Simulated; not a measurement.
# BGeHCl (quartet): correlated methods under varied settings at distance B2–Ge3 = 5.362 Å

Aim: run BGeHCl (quartet) at one geometry under a spread of methods and options, and see what each costs and gives.

Computed with an electronic-structure code, Gaussian basis. Level: the settings change from run to run.

23 further runs of the same task are left out: 1 for a mislabelled method, 18 that didn't finish, 4 set aside as unsound or not needed.

### 1 The geometry

The geometry derives from a PBE0/def2-TZVP stationary point (not a proven minimum). One bond is set to the value named and the two fragments are kept rigid. No spin-orbit coupling is included. The filled d shell of Ge may be among the frozen orbitals whatever the setting's name suggests; the logs give the count.

4 atoms, charge 0, spin multiplicity 4.

Atoms are counted from 1 here; the program's logs count them from 0.

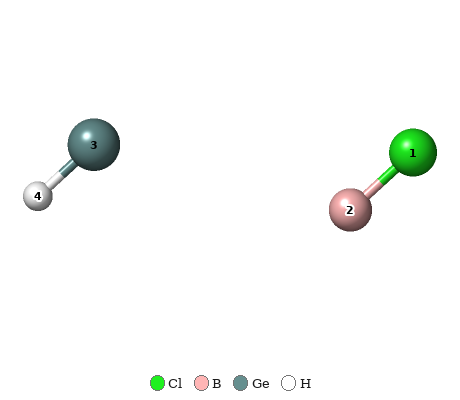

The structure; chlorine green, boron pink, germanium teal, hydrogen white; atoms are numbered from 1 in the order of the file.

### 2 BCCD on ROHF/cc-pVDZ

Input file in.yaml:

```yaml
crystal:
  periodic: [false, false, false]
  atoms:
    - {symbol: Cl, position_ang: [0.000000, 0.791116, 4.017905]}
    - {symbol: B, position_ang: [0.000000, 1.684512, 2.543023]}
    - {symbol: Ge, position_ang: [0.000000, -0.639092, -2.289358]}
    - {symbol: H, position_ang: [0.000000, 0.163661, -3.611742]}
basis:
  gaussian: {orbitals: cc-pVDZ}
magnetization: {spin_polarized: false, initial_magnetization: 3}
correlation: {method: bccd, electrons: outside_noble_gas, diis_vectors: 1}
```

Launch:

```bash
dft run in.yaml --threads 1 --pin off --events-out ev --progress --plain --max-ram 2393MiB
```

Output, cut to the lines that bear on the results:

```text
Functional definition: HF
  name "HF"
  cite "Fock, Z. Phys. 61, 126 (1930) doi:10.1007/BF01340294"
  parent pbe
[...]
700 factors; integrals over basis functions are off by at most 1.2e-3 eV
[...]
mean field -69659.87962210 eV, -2559.9533589499 hartree, gradient 3.2e-6 eV, S^2 3.750000; 14 other end points of the search recorded, 0 dependent functions left out
[...]
determinant -69659.87962210 eV, -2559.9533589499 hartree, with singles and doubles -69667.76242721 eV, -2560.2430466946 hartree
determinant -69659.48214098 eV, -2559.9387517883 hartree, with singles and doubles -69666.96892452 eV, -2560.2138860084 hartree
determinant -69659.47089419 eV, -2559.9383384764 hartree, with singles and doubles -69666.96363039 eV, -2560.2136914529 hartree
determinant -69659.46930940 eV, -2559.9382802362 hartree, with singles and doubles -69666.96071661 eV, -2560.2135843734 hartree
determinant -69659.46742555 eV, -2559.9382110060 hartree, with singles and doubles -69666.95646201 eV, -2560.2134280197 hartree
20 core orbitals not correlated: weight in the atoms' cores, before any rotation towards them, 1.000 or more for the frozen orbitals, at most 0.000 for the correlated occupied ones
reference -69659.87962210 eV, -2559.9533589499 hartree; 9, 6 occupied and 35, 38 virtual orbitals, 700 factors
second order -6.65052462 eV of doubles, -0.02059132 eV of singles
cycle   1  -7.87244804 eV  change    1.0e-2 eV  update   1.1e-2
[...]
cycle  16  -7.86848061 eV  change    4.2e-6 eV  update   7.5e-6
Total energy: -69667.74810271 eV, -2560.2425202789 hartree
```

It took 47 s on 1 thread of Arm Neoverse V1, shared host.

From the report: correlation -7.8685 eV; largest double amplitude 0.11.

### 3 NEVPT2(5,6)/6-31G

Changes to in.yaml since step 2:

```diff
@@ -8,4 +8,5 @@
 basis:
-  gaussian: {orbitals: cc-pVDZ}
+  gaussian: {orbitals: 6-31G, point_charges: [{charge: 1.00, position_ang: [3.691, -0.698, 0.118]}]}
 magnetization: {spin_polarized: false, initial_magnetization: 3}
-correlation: {method: bccd, electrons: outside_noble_gas, diis_vectors: 1}
+correlation: {method: sc_nevpt2, electrons: outside_noble_gas, active_space: {window: {electrons: 5, orbitals: 6}}}
+output: {forces: true}
```

Same command.

Output, cut to the lines that bear on the results:

```text
Functional definition: HF
  name "HF"
  cite "Fock, Z. Phys. 61, 126 (1930) doi:10.1007/BF01340294"
  parent pbe
[...]
548 factors; integrals over basis functions are off by at most 6.0e-4 eV
[...]
mean field -69649.74669300 eV, -2559.5809806737 hartree, gradient 1.3e-6 eV, S^2 3.750000; 6 other end points of the search recorded, 0 dependent functions left out
reference -69649.74669300 eV, -2559.5809806737 hartree; 29, 26 occupied and 24, 27 virtual orbitals, 548 factors
state -69650.60217217 eV, -2559.6124189534 hartree
state -69650.60217217 eV, -2559.6124189534 hartree; corrected -69652.98942402 eV, -2559.7001488408 hartree
[...]
Total energy: -69652.98942402 eV, -2559.7001488408 hartree
Atom 0 at     0.000000     0.791116     4.017905 Å, force    -0.042870    -0.892797     1.551494 eV/Å
Atom 1 at     0.000000     1.684512     2.543023 Å, force     0.048674     0.873864    -1.544249 eV/Å
Atom 2 at     0.000000    -0.639092    -2.289358 Å, force    -0.080543    -0.149243     0.216631 eV/Å
Atom 3 at     0.000000     0.163661    -3.611742 Å, force     0.109832     0.129698    -0.152108 eV/Å
Dipole moment:    -0.175657     0.003202     0.061683 e Å
```

Wall time 9.5 s (1 thread of Arm Neoverse V1, shared host).

From the report: 90 determinants; active occupations 1.88, 1.00, 1.00, 1.00, 0.06, 0.06.

### 4 CCSD on ROHF/cc-pVDZ

Input file in.yaml:

```yaml
crystal:
  periodic: [false, false, false]
  atoms:
    - {symbol: Cl, position_ang: [0.000000, 0.791116, 4.017905]}
    - {symbol: B, position_ang: [0.000000, 1.684512, 2.543023]}
    - {symbol: Ge, position_ang: [0.000000, -0.639092, -2.289358]}
    - {symbol: H, position_ang: [0.000000, 0.163661, -3.611742]}
basis:
  gaussian: {orbitals: cc-pVDZ}
magnetization: {spin_polarized: false, initial_magnetization: 3}
correlation: {method: ccsd, electrons: outside_noble_gas}
accuracy: high
```

The command is unchanged.

Output, cut to the lines that bear on the results:

```text
Functional definition: HF
  name "HF"
  cite "Fock, Z. Phys. 61, 126 (1930) doi:10.1007/BF01340294"
  parent pbe
[...]
1243 factors; integrals over basis functions are off by at most 4.4e-9 eV
[...]
mean field -69659.87968508 eV, -2559.9533612644 hartree, gradient 6.3e-8 eV, S^2 3.750000; 12 other end points of the search recorded, 0 dependent functions left out
[...]
determinant -69659.87968508 eV, -2559.9533612644 hartree, with singles and doubles -69667.76250301 eV, -2560.2430494800 hartree
determinant -69659.48222739 eV, -2559.9387549638 hartree, with singles and doubles -69666.96902699 eV, -2560.2138897741 hartree
determinant -69659.47097994 eV, -2559.9383416274 hartree, with singles and doubles -69666.96373296 eV, -2560.2136952222 hartree
determinant -69659.46938412 eV, -2559.9382829823 hartree, with singles and doubles -69666.96080527 eV, -2560.2135876316 hartree
determinant -69659.46752073 eV, -2559.9382145040 hartree, with singles and doubles -69666.95657380 eV, -2560.2134321278 hartree
20 core orbitals not correlated: weight in the atoms' cores, before any rotation towards them, 1.000 or more for the frozen orbitals, at most 0.000 for the correlated occupied ones
reference -69659.87968508 eV, -2559.9533612644 hartree; 9, 6 occupied and 35, 38 virtual orbitals, 1243 factors
second order -6.65055001 eV of doubles, -0.02059156 eV of singles
cycle   1  -7.88306922 eV  change   -2.5e-4 eV  update   1.2e-3
[...]
cycle  22  -7.88328581 eV  change  -2.0e-10 eV  update   1.6e-9
Total energy: -69667.76297089 eV, -2560.2430666743 hartree
```

It took 70 s on 1 thread of Arm Neoverse V1, shared host.

From the report: correlation -7.8833 eV; T1 0.022; largest double amplitude 0.11.

### 5 NEVPT2(5,6)/6-31G

Changes to in.yaml since step 4:

```diff
@@ -8,5 +8,6 @@
 basis:
-  gaussian: {orbitals: cc-pVDZ}
+  gaussian: {orbitals: 6-31G}
 magnetization: {spin_polarized: false, initial_magnetization: 3}
-correlation: {method: ccsd, electrons: outside_noble_gas}
+correlation: {method: sc_nevpt2, electrons: outside_noble_gas, active_space: {window: {electrons: 5, orbitals: 6}, states: [{multiplicity: 4, weights: [1, 1, 1]}]}}
 accuracy: high
+scf: {lower_state_search: light}
```

The command is unchanged.

Output, cut to the lines that bear on the results:

```text
Functional definition: HF
  name "HF"
  cite "Fock, Z. Phys. 61, 126 (1930) doi:10.1007/BF01340294"
  parent pbe
[...]
910 factors; integrals over basis functions are off by at most 6.1e-9 eV
[...]
mean field -69649.71324396 eV, -2559.5797514441 hartree, gradient 9.2e-9 eV, S^2 3.750000; 13 other end points of the search recorded, 0 dependent functions left out
reference -69649.71324396 eV, -2559.5797514441 hartree; 29, 26 occupied and 24, 27 virtual orbitals, 910 factors
state -69650.01940680 eV, -2559.5910027211 hartree
state -69649.77127302 eV, -2559.5818839728 hartree
state -69649.75664032 eV, -2559.5813462309 hartree
state -69650.01940680 eV, -2559.5910027211 hartree; corrected -69652.62401005 eV, -2559.6867201249 hartree
state -69649.77127302 eV, -2559.5818839728 hartree; corrected -69652.15944154 eV, -2559.6696475471 hartree
state -69649.75664032 eV, -2559.5813462309 hartree; corrected -69652.14632183 eV, -2559.6691654067 hartree
state -69650.32861829 eV, -2559.6023660337 hartree
state -69649.58850777 eV, -2559.5751674739 hartree
state -69649.57312637 eV, -2559.5746022177 hartree
state -69650.32861829 eV, -2559.6023660337 hartree; corrected -69652.81096463 eV, -2559.6935905790 hartree
state -69649.58850777 eV, -2559.5751674739 hartree; corrected -69652.05134563 eV, -2559.6656750960 hartree
state -69649.57312637 eV, -2559.5746022177 hartree; corrected -69652.03770134 eV, -2559.6651736773 hartree
state -69650.01940680 eV, -2559.5910027211 hartree; corrected -69652.62401005 eV, -2559.6867201249 hartree
state -69649.77127302 eV, -2559.5818839728 hartree; corrected -69652.15944154 eV, -2559.6696475471 hartree
state -69649.75664032 eV, -2559.5813462309 hartree; corrected -69652.14632183 eV, -2559.6691654067 hartree
[...]
Total energy: -69652.30992447 eV, -2559.6751776929 hartree
```

Wall time 43 s (1 thread of Arm Neoverse V1, shared host).

From the report: 46 determinants; active occupations (of the averaged states) 1.63, 1.31, 0.69, 0.68, 0.68, 0.01.

### 6 BCCD on ROHF/cc-pVDZ

Input file in.yaml:

```yaml
crystal:
  periodic: [false, false, false]
  atoms:
    - {symbol: Cl, position_ang: [0.000000, 0.791116, 4.017905]}
    - {symbol: B, position_ang: [0.000000, 1.684512, 2.543023]}
    - {symbol: Ge, position_ang: [0.000000, -0.639092, -2.289358]}
    - {symbol: H, position_ang: [0.000000, 0.163661, -3.611742]}
basis:
  gaussian: {orbitals: cc-pVDZ, fitting: {mean_field: def2-universal-jkfit}}
magnetization: {spin_polarized: false, initial_magnetization: 3}
correlation: {method: bccd, electrons: outside_noble_gas}
```

Same command.

Output, cut to the lines that bear on the results:

```text
Functional definition: HF
  name "HF"
  cite "Fock, Z. Phys. 61, 126 (1930) doi:10.1007/BF01340294"
  parent pbe
[...]
487 factors; integrals over basis functions are off by at most 4.0e-1 eV
[...]
mean field -69659.87767902 eV, -2559.9532875430 hartree, gradient 1.9e-6 eV, S^2 3.750000; 12 other end points of the search recorded, 0 dependent functions left out
[...]
determinant -69659.87767902 eV, -2559.9532875430 hartree, with singles and doubles -69667.76058041 eV, -2560.2429788259 hartree
determinant -69659.48016919 eV, -2559.9386793263 hartree, with singles and doubles -69666.96654689 eV, -2560.2137986323 hartree
determinant -69659.46892854 eV, -2559.9382662401 hartree, with singles and doubles -69666.96126535 eV, -2560.2136045392 hartree
determinant -69659.46737926 eV, -2559.9382093050 hartree, with singles and doubles -69666.95838905 eV, -2560.2134988371 hartree
determinant -69659.46538582 eV, -2559.9381360476 hartree, with singles and doubles -69666.95401242 eV, -2560.2133379991 hartree
20 core orbitals not correlated: weight in the atoms' cores, before any rotation towards them, 1.000 or more for the frozen orbitals, at most 0.000 for the correlated occupied ones
reference -69659.87767902 eV, -2559.9532875430 hartree; 9, 6 occupied and 35, 38 virtual orbitals, 487 factors
second order -6.64849573 eV of doubles, -0.02058559 eV of singles
cycle   1  -7.87255837 eV  change    1.0e-2 eV  update   1.1e-2
[...]
cycle   9  -7.86857437 eV  change   -2.7e-6 eV  update   5.4e-6
Total energy: -69667.74625339 eV, -2560.2424523174 hartree
```

Wall time 37 s (1 thread of Arm Neoverse V1, shared host).

From the report: correlation -7.8686 eV; largest double amplitude 0.11.

### 7 All runs side by side

| level | correlated | functions | energy (eV) | time |
| --- | --- | --- | --- | --- |
| BCCD on ROHF/cc-pVDZ | outside noble gas | 64 | -69667.7481 | 47 s |
| NEVPT2(5,6)/6-31G (beside a point charge) | outside noble gas | 53 | -69652.9894 | 9.5 s |
| CCSD on ROHF/cc-pVDZ | outside noble gas | 64 | -69667.7630 | 70 s |
| NEVPT2(5,6)/6-31G (mean of several states) | outside noble gas | 53 | -69652.3099 | 43 s |
| BCCD on ROHF/cc-pVDZ | outside noble gas | 64 | -69667.7463 | 37 s |

### 8 What came out

| quantity | value |
| --- | --- |
| runs | 5 |
| quickest | NEVPT2(5,6)/6-31G (beside a point charge), 9.5 s |
| slowest | CCSD on ROHF/cc-pVDZ, 70 s |

In words: Total energies in different bases, with other cores or another treatment of relativity can't be set against each other. CCSD on ROHF/cc-pVDZ took 7 times as long as NEVPT2(5,6)/6-31G (beside a point charge); the jobs differ in more than the method.
